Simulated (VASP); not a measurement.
# Band structure of CsPbCl₃

CsPbCl₃, cubic, space group Pm3̄m (No. 221), with a = 5.529 Å. The bands below were taken from an LDA calculation with spin–orbit coupling by VASP (4 × 4 × 4 k-points). Zero is the top of the valence band.

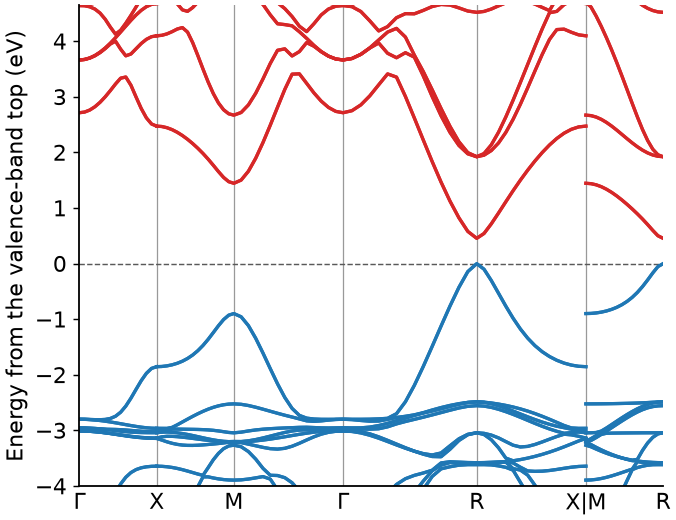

Both band edges lie at R on this path. The smallest gap on the path, 0.46 eV, is a vertical one to within 0.01 eV. Gaps from LDA tend to fall short of measured ones, often by a third or more.

| point | highest filled (eV) | lowest empty (eV) | difference (eV) |
| --- | --- | --- | --- |
| Γ | −2.80 | 2.71 | 5.51 |
| X | −1.85 | 2.47 | 4.33 |
| M | −0.90 | 1.45 | 2.34 |
| R | 0.00 | 0.46 | 0.46 |

Run time: 9.8 min on 2 MPI ranks of Intel Xeon Platinum 8488C (Sapphire Rapids), shared host (VASP, SCF and bands, LDA, spin-orbit, CsPbCl3, 5 atoms, k-mesh 4×4×4, cutoff 400 eV).
